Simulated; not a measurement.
# LiWO3: the cost of one run

Method: DFT PBE, scalar-relativistic, plane waves, PAW, unless a step names another level.

## Step 1: The system as given

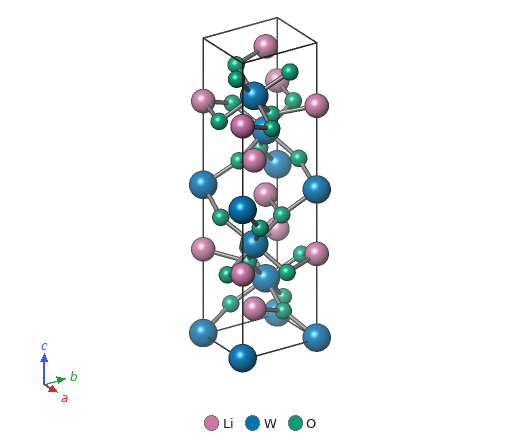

Start, viewed slightly off an axis; lithium pink, tungsten blue, oxygen teal. The cell drawn here is the conventional one.

Coordinates:

```cif
data_structure
_symmetry_space_group_name_H-M 'P 1'
_symmetry_Int_Tables_number 1
_cell_length_a 5.4681
_cell_length_b 5.4681
_cell_length_c 5.4681
_cell_angle_alpha 56.658
_cell_angle_beta 56.658
_cell_angle_gamma 56.658
_cell_volume 106.69
loop_
_atom_site_label
_atom_site_type_symbol
_atom_site_fract_x
_atom_site_fract_y
_atom_site_fract_z
_atom_site_occupancy
Li1 Li 0.71238 0.71238 0.71238 1
Li2 Li 0.21238 0.21238 0.21238 1
W1 W 0.49473 0.49473 0.49473 1
W2 W 0.99473 0.99473 0.99473 1
O1 O 0.14161 0.75109 0.34959 1
O2 O 0.75109 0.34959 0.14161 1
O3 O 0.34959 0.14161 0.75109 1
O4 O 0.64161 0.84959 0.25109 1
O5 O 0.25109 0.64161 0.84959 1
O6 O 0.84959 0.25109 0.64161 1
```

It came out lowest among 27 distinct ends of the trial cells. At a tolerance of 0.05 Å it has space group R3c (No. 161).

## Step 2: Tight relaxation for the response runs, on the response runs' mesh and smearing

Input file input.yaml:

```yaml
crystal:
  lattice:
    - [2.5948179245, 1.4981188272, 4.5741904717]
    - [-2.5948179245, 1.4981188272, 4.5741904717]
    - [0.0, -2.9962376544, 4.5741904717]
  atoms:
    - { symbol: Li, position: [0.7123820291, 0.7123820291, 0.7123820291] }
    - { symbol: Li, position: [0.2123820291, 0.2123820291, 0.2123820291] }
    - { symbol: W, position: [0.4947267283, 0.4947267283, 0.4947267283] }
    - { symbol: W, position: [0.9947267283, 0.9947267283, 0.9947267283] }
    - { symbol: O, position: [0.1416140196, 0.7510852404, 0.3495854543] }
    - { symbol: O, position: [0.7510852404, 0.3495854543, 0.1416140196] }
    - { symbol: O, position: [0.3495854543, 0.1416140196, 0.7510852404] }
    - { symbol: O, position: [0.6416140196, 0.8495854543, 0.2510852404] }
    - { symbol: O, position: [0.2510852404, 0.6416140196, 0.8495854543] }
    - { symbol: O, position: [0.8495854543, 0.2510852404, 0.6416140196] }
basis:
  ecutwfc: 420
kpoints:
  mp_grid: { grid: [6, 6, 6] }
hamiltonian:
  xc: pbe
scf:
  occupations: { method: gaussian, width: 0.1 }
output:
  forces: true
  stress: true
  eigenvalues: true
relax:
  adjacent_minimum: "off"
  f_tol: 0.001
  max_steps: 60
  cell: { stress_tol: 0.01 }
```

Started as:

```
> dft run input.yaml --threads 3 --pin off --max-ram 7680MiB --backend cpu --events-out ev --progress --plain --runs-dir out
```

**Question.** How long does this run take on 3 threads of Intel Xeon 6975P-C (Granite Rapids), shared host, and how much memory does it need?

About 15 s, with a peak of 0.54 GiB.
